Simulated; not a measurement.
**Single-point calculation, with input and output: C2H4BS (charge +1)**

The run: single-point calculation of C2H4BS, charge +1. Method and program: RKS PBE0-D4/def2-TZVPP.

The geometry comes from this level: PBE0-D4/def2-TZVP.

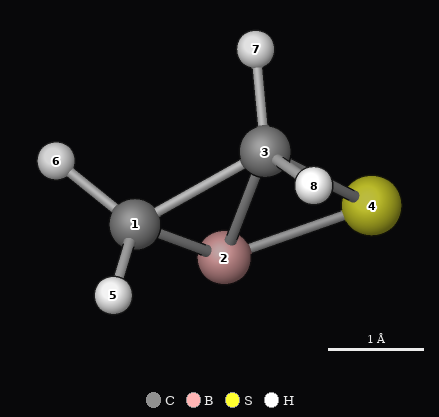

Fig. 1: The structure as given in the input (ball-and-stick view, seen at a tilt; atoms are numbered from 1 in the order of the input). Bond lengths as drawn: B–C 1.47 to 1.80 Å, B–S 1.65 Å, C–C 1.59 Å, C–H 1.09 Å and C–S 1.97 Å.

The input:
```yaml
crystal:
  periodic: [false, false, false]
  atoms:
    - {symbol: C, position_ang: [-0.682093, 0.657622, 0.375352]}
    - {symbol: B, position_ang: [-1.399038, -0.362742, -0.412259]}
    - {symbol: C, position_ang: [0.270069, -0.610785, 0.219761]}
    - {symbol: S, position_ang: [-0.826557, -1.854688, -0.839817]}
    - {symbol: H, position_ang: [-0.990062, 0.838660, 1.403200]}
    - {symbol: H, position_ang: [-0.303796, 1.542261, -0.132976]}
    - {symbol: H, position_ang: [1.142037, -0.402035, -0.391487]}
    - {symbol: H, position_ang: [0.446999, -1.114629, 1.164413]}
basis:
  gaussian: {orbitals: def2-TZVPP}
total_charge: 1
hamiltonian: {xc: pbe0, dispersion: d4}
output: {orbitals: {seedname: orbitals}}
```

Hardware: 2 threads of Arm Neoverse V2, 95 GiB of memory available, shared host.

Command:
```bash
dft run in.yaml --threads 2 --pin off --events-out ev --progress --plain --max-ram 4352MiB
```

What the program printed:
```
Functional definition: PBE0
  name "PBE0"
  cite "Adamo & Barone, J. Chem. Phys. 110, 6158 (1999) doi:10.1063/1.478522"
  cite "Perdew, Burke & Ernzerhof, Phys. Rev. Lett. 77, 3865 (1996) doi:10.1103/PhysRevLett.77.3865"
  parent pbe
  parameter a = 0.25
  parameter kappa = 0.804
  parameter beta = 0.06672455060314922
  exchange = (1 - a)*pbe_x(kappa = kappa, mu = beta*pi^2/3) + a*exact_x
  correlation = pbe_c(beta = beta)
1080 factors; their error is unknown
mean field evaluation 1: about -13621.7912 eV, gradient 7.8e1 eV
mean field evaluation 2: about -13593.0890 eV, gradient 1.2e2 eV
mean field evaluation 4: about -13636.0215 eV, gradient 7.7e0 eV
mean field evaluation 8: about -13636.1661 eV, gradient 1.2e-1 eV
mean field evaluation 16: about -13636.1657 eV, gradient 1.1e-4 eV
mean field -13636.16572548 eV, -501.1198474862 hartree, gradient 1.8e-5 eV, S^2 0.000000; 0 other end points of the search recorded, 0 dependent functions left out
reference -13636.16575329 eV, -501.1198485083 hartree; 18, 18 occupied and 173, 173 virtual orbitals, 1080 factors
Total energy: -13636.27932818 eV, -501.1240223086 hartree
```

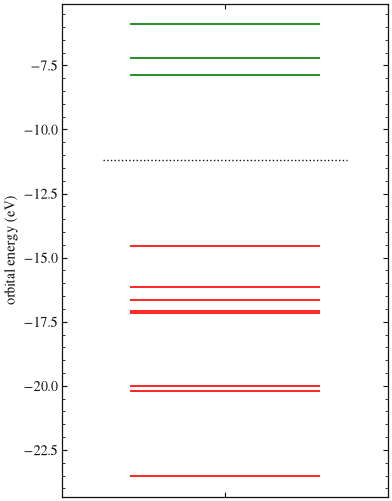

Fig. 2: Orbital energies near the frontier; the dotted line parts filled from empty levels, and levels within 0.02 eV of each other stand side by side. Highest filled −14.55 eV, lowest empty −7.87 eV, 6.68 eV apart.

Summary:

| quantity | value |
| --- | --- |
| outcome | converged |
| total energy | −13636.2793 eV |
| mean-field energy | −13636.1658 eV |
| dispersion energy | −0.1136 eV |
| SCF solution under orbital rotations | stable |
| HOMO | −14.55 eV |
| LUMO | −7.87 eV |
| wall time | 2.7 s (CPU time 5.2 s) |
| peak memory | 0.39 GiB |
